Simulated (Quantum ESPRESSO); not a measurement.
## MnSe: which magnetic order is lowest

A self-consistent run ends on one state, which hangs on the start. Several orders of MnSe are started in Quantum ESPRESSO and their energies compared.

Method: PBEsol with U = 4 eV on Mn d (ortho-atomic projectors); plane waves with GBRV 1.5 PBEsol potentials, no spin-orbit coupling, in Quantum ESPRESSO 7.5.

The database entry behind the starting cell differs from later determinations by our own check (about 0.4 % short), so it need not match the best structure at ambient conditions.

## Step 1: Starting point

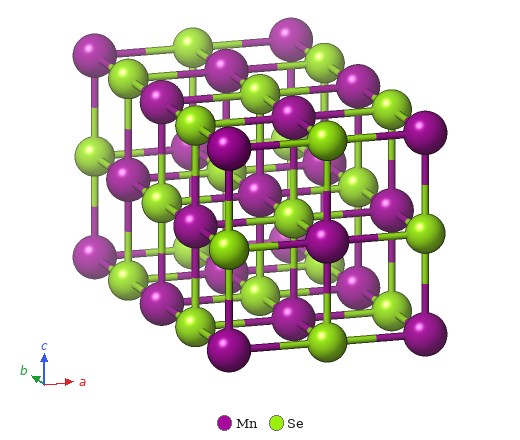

The starting structure, seen slightly off an axis (manganese purple, selenium green). 1×2×1 cells are drawn. This picture shows the conventional cell, with its axes. Some periodic images of atoms are drawn too.

The cell comes from the Crystallography Open Database.

## Step 2: Run 1, typed as ferro +

The signs are those of the starting moments on the seeded atoms, the atoms that are given a moment.

pw.in reads:

```
&CONTROL
  calculation = 'scf'
  prefix = 'pwscf'
  outdir = './tmp'
  pseudo_dir = './pseudo'
  disk_io = 'nowf'
/
&SYSTEM
  ibrav = 0
  celldm(1) = 8
  nat = 2
  ntyp = 2
  ecutwfc = 40
  ecutrho = 280
  nbnd = 19
  occupations = 'smearing'
  smearing = 'fd'
  degauss = 0.00734986
  nspin = 2
  starting_magnetization(1) = 0.3
  starting_magnetization(2) = 0
/
&ELECTRONS
  conv_thr = 4d-09
  electron_maxstep = 150
  mixing_beta = 0.3
/
ATOMIC_SPECIES
Mn     54.9380 mn_pbesol_v1.5.uspp.F.UPF
Se     78.9710 se_pbesol_v1.uspp.F.UPF
CELL_PARAMETERS alat
   0.0000000000000    0.6425068823728    0.6425068823728
   0.6425068823728    0.0000000000000    0.6425068823728
   0.6425068823728    0.6425068823728    0.0000000000000
ATOMIC_POSITIONS crystal
Mn      0.0000000000    0.0000000000    0.0000000000
Se      0.5000000000    0.5000000000    0.5000000000
K_POINTS automatic
8 8 8 0 0 0
HUBBARD {ortho-atomic}
U Mn-3d 4.0000
```

Started as:

```
OMP_NUM_THREADS=1 mpirun -n 4 pw.x -nk 4 -in pw.in > pw.out
```

What it wrote:

```text
Program PWSCF v.7.5 starts

     Message from routine setup:
     using ibrav=0 with symmetry is DISCOURAGED, use correct ibrav instead

     K-points division:     npool     =       4
     Subspace diagonalization in iterative solution of the eigenvalue problem:

     G-vector sticks info
     --------------------
     sticks:   dense  smooth     PW     G-vecs:    dense   smooth      PW
     Sum        1027     583    187                21595     9377    1639

     Using Slab Decomposition

     bravais-lattice index     =            0
     lattice parameter (alat)  =       8.0000  a.u.
     unit-cell volume          =     271.6022 (a.u.)^3
     number of atoms/cell      =            2
     number of atomic types    =            2
     number of electrons       =        21.00
     number of Kohn-Sham states=           19
     kinetic-energy cutoff     =      40.0000  Ry
     charge density cutoff     =     280.0000  Ry
     scf convergence threshold =      4.0E-09
     mixing beta               =       0.3000
     number of iterations used =            8  plain     mixing
     Exchange-correlation= SLA  PW   PSX  PSC
                           (   1   4  10   8   0   0   0)
     Hubbard projectors: ortho-atomic
     Hubbard parameters of DFT+U (Dudarev formulation) in eV:
     U(Mn-3d) =  4.0000

     Internal variables: lda_plus_u =T, lda_plus_u_kind = 0

     Internal variables: orbital_resolved =F, hub_pot_fix =F, apply_U = F

     celldm(1)=   8.000000  celldm(2)=   0.000000  celldm(3)=   0.000000
     celldm(4)=   0.000000  celldm(5)=   0.000000  celldm(6)=   0.000000

     crystal axes: (cart. coord. in units of alat)
               a(1) = (   0.000000   0.642507   0.642507 )
               a(2) = (   0.642507   0.000000   0.642507 )
               a(3) = (   0.642507   0.642507   0.000000 )

     reciprocal axes: (cart. coord. in units 2 pi/alat)
               b(1) = ( -0.778202  0.778202  0.778202 )
               b(2) = (  0.778202 -0.778202  0.778202 )
               b(3) = (  0.778202  0.778202 -0.778202 )

     PseudoPot. # 1 for Mn read from file:
     mn_pbesol_v1.5.uspp.F.UPF
     Pseudo is Ultrasoft + core correction, Zval = 15.0
     Generated by new atomic code, or converted to UPF format
     Using radial grid of  859 points,  6 beta functions with:
                l(1) =   0
                l(2) =   0
                l(3) =   1
                l(4) =   1
                l(5) =   2
                l(6) =   2
     Q(r) pseudized with  8 coefficients,  rinner =    0.950   0.950   0.950
                                                       0.950   0.950

     PseudoPot. # 2 for Se read from file:
     se_pbesol_v1.uspp.F.UPF
     Pseudo is Ultrasoft + core correction, Zval =  6.0
     Generated by new atomic code, or converted to UPF format
     Using radial grid of  877 points,  6 beta functions with:
                l(1) =   0
                l(2) =   0
                l(3) =   1
                l(4) =   1
                l(5) =   2
                l(6) =   2
     Q(r) pseudized with  8 coefficients,  rinner =    1.300   1.300   1.300
                                                       1.300   1.300

     atomic species   valence    mass     pseudopotential
     Mn               15.00    54.93800     Mn( 1.00)
     Se                6.00    78.97100     Se( 1.00)

     Starting magnetic structure
     atomic species   magnetization
     Mn              0.300
     Se              0.000

     48 Sym. Ops., with inversion, found

   Cartesian axes

     site n.     atom                  positions (alat units)
         1        Mn     tau(   1) = (   0.0000000   0.0000000   0.0000000  )
         2        Se     tau(   2) = (   0.6425069   0.6425069   0.6425069  )

     number of k points=    29  Fermi-Dirac smearing, width (Ry)=  0.0073
                       cart. coord. in units 2pi/alat
        k(    1) = (   0.0000000   0.0000000   0.0000000), wk =   0.0019531
        k(    2) = (   0.0972752   0.0972752  -0.0972752), wk =   0.0156250
        k(    3) = (   0.1945504   0.1945504  -0.1945504), wk =   0.0156250
        k(    4) = (   0.2918257   0.2918257  -0.2918257), wk =   0.0156250
        k(    5) = (  -0.3891009  -0.3891009   0.3891009), wk =   0.0078125
        [... 24 further k-points ...]

     Dense  grid:    21595 G-vectors     FFT dimensions: (  40,  40,  40)

     Smooth grid:     9377 G-vectors     FFT dimensions: (  30,  30,  30)

     Check: negative core charge=   -0.000028
     Generating pointlists ...
     new r_m :   0.2650 (alat units)  2.1203 (a.u.) for type    1
     new r_m :   0.2650 (alat units)  2.1203 (a.u.) for type    2

     Initial potential from superposition of free atoms

     starting charge      20.4999, renormalised to      21.0000

     STARTING HUBBARD OCCUPATIONS:

     =================== HUBBARD OCCUPATIONS ===================
     ------------------------ ATOM    1 ------------------------
     Tr[ns(  1)] (up, down, total) =   5.00000  0.00000  5.00000
     Atomic magnetic moment for atom   1 =   5.00000
     [... lines left out ...]
     Number of occupied Hubbard levels =    5.0000

     Atomic wfc used for Hubbard projectors are orthogonalized

     Starting wfcs are   17 randomized atomic wfcs +    2 random wfcs

     Self-consistent Calculation

     iteration #  1     ecut=    40.00 Ry     beta= 0.30
     Davidson diagonalization with overlap
     ethr =  1.00E-02,  avg # of iterations =  5.4

     =================== HUBBARD OCCUPATIONS ===================
     ------------------------ ATOM    1 ------------------------
     Tr[ns(  1)] (up, down, total) =   4.86729  0.13631  5.00360
     Atomic magnetic moment for atom   1 =   4.73098
     [... lines left out ...]
     Number of occupied Hubbard levels =    5.0036

     total energy              =    -254.27748629 Ry
     estimated scf accuracy    <       0.46382056 Ry

     total magnetization       =     5.00 Bohr mag/cell
     absolute magnetization    =     5.00 Bohr mag/cell

     iteration #  2     ecut=    40.00 Ry     beta= 0.30
     Davidson diagonalization with overlap
     ethr =  2.21E-03,  avg # of iterations =  1.7

     total energy              =    -254.35532897 Ry
     estimated scf accuracy    <       0.02216851 Ry

     total magnetization       =     5.00 Bohr mag/cell
     absolute magnetization    =     5.00 Bohr mag/cell

     iteration #  3     ecut=    40.00 Ry     beta= 0.30
     Davidson diagonalization with overlap
     ethr =  1.06E-04,  avg # of iterations =  3.6

     negative rho (up, down):  0.000E+00 4.558E-04

     total energy              =    -254.36263196 Ry
     estimated scf accuracy    <       0.00859072 Ry

     total magnetization       =     5.00 Bohr mag/cell
     absolute magnetization    =     5.00 Bohr mag/cell

     [... further iterations left out ...]

     iteration #  8     ecut=    40.00 Ry     beta= 0.30
     Davidson diagonalization with overlap
     ethr =  5.98E-08,  avg # of iterations =  2.3

     negative rho (up, down):  0.000E+00 4.980E-04

     total energy              =    -254.36340757 Ry
     estimated scf accuracy    <       0.00000150 Ry

     total magnetization       =     5.00 Bohr mag/cell
     absolute magnetization    =     5.00 Bohr mag/cell

     iteration #  9     ecut=    40.00 Ry     beta= 0.30
     Davidson diagonalization with overlap
     ethr =  7.16E-09,  avg # of iterations =  2.6

     negative rho (up, down):  0.000E+00 4.978E-04

     total energy              =    -254.36340796 Ry
     estimated scf accuracy    <       0.00000002 Ry

     total magnetization       =     5.00 Bohr mag/cell
     absolute magnetization    =     5.00 Bohr mag/cell

     iteration # 10     ecut=    40.00 Ry     beta= 0.30
     Davidson diagonalization with overlap
     ethr =  7.40E-11,  avg # of iterations =  5.3

     negative rho (up, down):  0.000E+00 4.977E-04

     total energy              =    -254.36340799 Ry
     estimated scf accuracy    <       0.00000002 Ry

     total magnetization       =     5.00 Bohr mag/cell
     absolute magnetization    =     5.00 Bohr mag/cell

     iteration # 11     ecut=    40.00 Ry     beta= 0.30
     Davidson diagonalization with overlap
     ethr =  7.40E-11,  avg # of iterations =  2.0

     negative rho (up, down):  0.000E+00 4.976E-04

     Magnetic moment per site  (integrated on atomic sphere of radius R)
     atom   1 (R=0.265)  charge= 13.2981  magn=  4.5642
     atom   2 (R=0.265)  charge=  4.4014  magn=  0.0788

     End of self-consistent calculation

     =================== HUBBARD OCCUPATIONS ===================
     ------------------------ ATOM    1 ------------------------
     Tr[ns(  1)] (up, down, total) =   4.97385  0.26284  5.23669
     Atomic magnetic moment for atom   1 =   4.71100
     [... lines left out ...]
     Number of occupied Hubbard levels =    5.2367

     [... lines left out ...]
     the Fermi energy is     9.7529 ev

!    total energy              =    -254.36340801 Ry
     estimated scf accuracy    <          9.6E-11 Ry
     smearing contrib. (-TS)   =      -0.00018318 Ry
     internal energy E=F+TS    =    -254.36322482 Ry

     The total energy is F=E-TS. E is the sum of the following terms:
     one-electron contribution =    -139.99668535 Ry
     hartree contribution      =      77.01095534 Ry
     xc contribution           =     -55.93175501 Ry
     ewald contribution        =    -135.48501958 Ry
     Hubbard energy            =       0.03927978 Ry

     total magnetization       =     5.00 Bohr mag/cell
     absolute magnetization    =     5.00 Bohr mag/cell

     convergence has been achieved in  11 iterations

=------------------------------------------------------------------------------=
   JOB DONE.
=------------------------------------------------------------------------------=
```

Wall time 15 s (4 MPI ranks of Arm Neoverse N1, shared host); peak memory 0.33 GiB; 59 s of CPU time.

Spin moment in the atom's sphere by atom:

```csv
atom,spin moment in the atom's sphere (μB)
Mn1,4.56
Se2,0.08
```

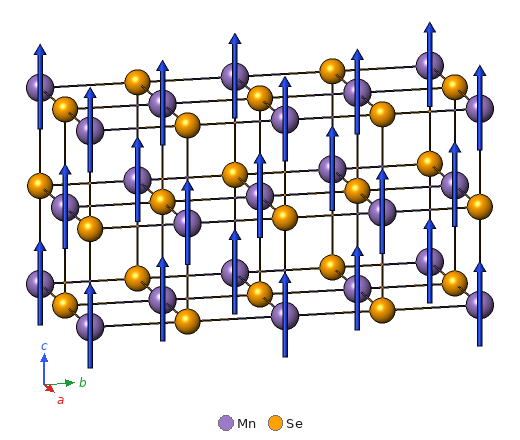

Spin moment in the atom's sphere as arrows, the longest 4.56 μB. Up and down stand for the sign. Arrows give size and sign along the axis of quantisation, drawn up and down the page. 1×2×1 conventional cells are drawn. Some periodic images of atoms are drawn too.

Numbers from this step:

```
smearing term TS       : 0.002492 eV
magnetization          : 5 μB
absolute magnetization : 5 μB
final state            : ferromagnetic
```

[end of part 1 of 2]

[Logs and program files are shortened in this print: banners, set-up blocks, solver, clock and traceback lines can be left out without a mark of their own.]

[Logs are printed without paths, hosts, clocks, repeated set-up lines and the standing remarks that a program may print on its own settings, such as how far it seeks lower states.]

[Hosts, paths, dates, database ids (printed as entryN), source tags and the programs' standing remarks are cut or masked in the printed files.]

[Where a cell is said to come from a database of computed structures, the database is the Materials Project.]
